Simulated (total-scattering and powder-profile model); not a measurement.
# How small particles of Co₂N scatter

Co₂N in the orthorhombic space group Pnnm, with a = 4.344 Å, b = 4.606 Å and c = 2.853 Å. The scattering of X-rays by spheres cut from this crystal, 1.2, 1.6 and 2 nm across, was summed over all pairs of atoms (Debye's formula). The particles keep the crystal's positions; real surfaces would relax.

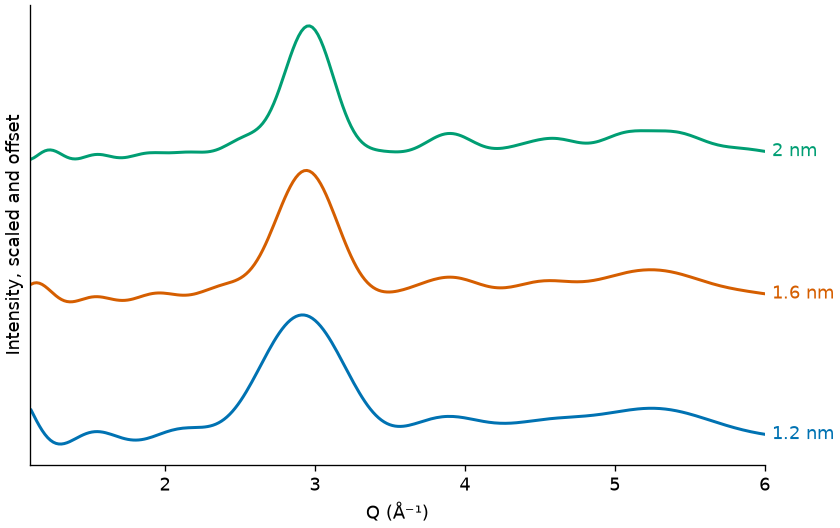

The strongest peak of the largest particle stands at 2.96 Å⁻¹. Its width at half height, counted from the valleys beside it, shrinks from 0.62 Å⁻¹ at 1.2 nm to 0.39 Å⁻¹ at 2 nm. A sphere of diameter D gives peaks about 7/D wide, 0.35 Å⁻¹ for 2 nm. The smallest particle has only 92 atoms, the largest 442. With so few, the lines of the crystal become broad humps.

Values given without a source come from calculations.
